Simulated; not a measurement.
# H_Br in LiBr: formation energy and charge states

H on a Br site (H_Br) in LiBr (Fm3̄m), in a supercell of 54 atoms, by PBEsol. Formation energies are given with chemical potentials of the pure elements. For Br that is the Br-rich limit. Other conditions shift all charge states alike, by an amount that depends on the compounds of H too. The solid line is the lowest formation energy, dotted lines continue each charge state, and the slope is the charge.

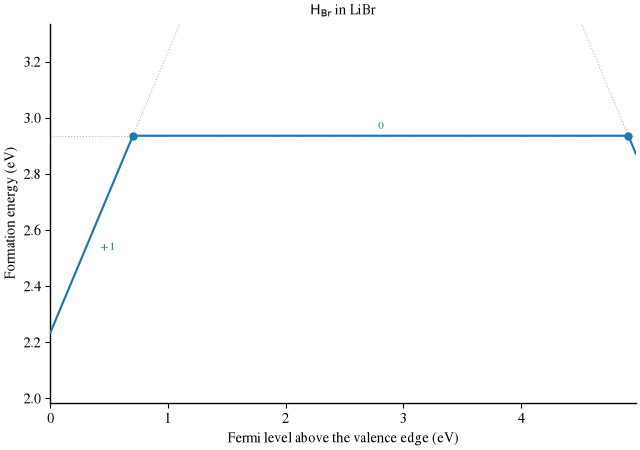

As the Fermi level rises through the gap, the lowest state goes +1 → 0 → −1. The transition levels are ε(+1/0) = 0.70 eV and ε(0/−1) = 4.91 eV, counted from the valence edge. ε(0/−1) lies so close to a band edge that a cell of 54 atoms can't tell it from a shallow level.

Charge states from +1 to −1 were run. Charged states carry corrections for the periodic images and the potential's zero, of up to 0.38 eV. PBEsol gives a gap of 4.98 eV, probably less than the measured one, and it can misplace deep levels by an eV or more. The chemical potential of H is that of the pure element; where a compound with the host's elements holds it more firmly, the true limit is lower, which raises all these energies alike and leaves the levels alone.

Unless a measurement is named, the values are calculated.

Measured cost of this study's runs, whether or not they are used above, all on 4 threads of Arm Neoverse N1, shared host:

| run | level | formula | atoms | charge | k-mesh | cutoff | runs | wall time |
| --- | --- | --- | --- | --- | --- | --- | --- | --- |
| relaxation of atoms | PBEsol, spin-polarised | Li27HBr26 | 54 | -1 | 1×1×1 | 420 eV | 1 | 6.5 min |
| relaxation of atoms | PBEsol | Li27HBr26 | 54 | 0 | 1×1×1 | 420 eV | 1 | 2.8 min |
| relaxation of atoms | PBEsol, spin-polarised | Li27HBr26 | 54 | +1 | 1×1×1 | 420 eV | 1 | 10 min |
| SCF | PBEsol | LiBr | 2 in the unit cell | 0 | 1×1×1 | 420 eV | 1 | 13 s |
| SCF and bands | PBEsol | LiBr | 2 | 0 | 9×9×9 | 420 eV | 2 | 1.4 s each |
| SCF and fields at the nuclei, from a saved state | PBEsol, spin-polarised | Li27HBr26 | 54 | -1 | 2×2×2 | 420 eV | 1 | 4.5 min |
| SCF, from a saved state | PBEsol | Li27HBr26 | 54 | 0 | 2×2×2 | 420 eV | 3 | 87 s to 1.8 min each |
| SCF and fields at the nuclei, from a saved state | PBEsol, spin-polarised | Li27HBr26 | 54 | +1 | 2×2×2 | 420 eV | 1 | 3.9 min |
| SCF | PBEsol | LiBr | 54 | 0 | 2×2×2 | 420 eV | 1 | 23 s |
| place-levels (post-processing) | PBEsol | Li27HBr26 | 54 | 0 | – | – | 1 | 0.63 s |

Each time is that of one step. Some steps read the files of earlier runs, which need not all be listed here.
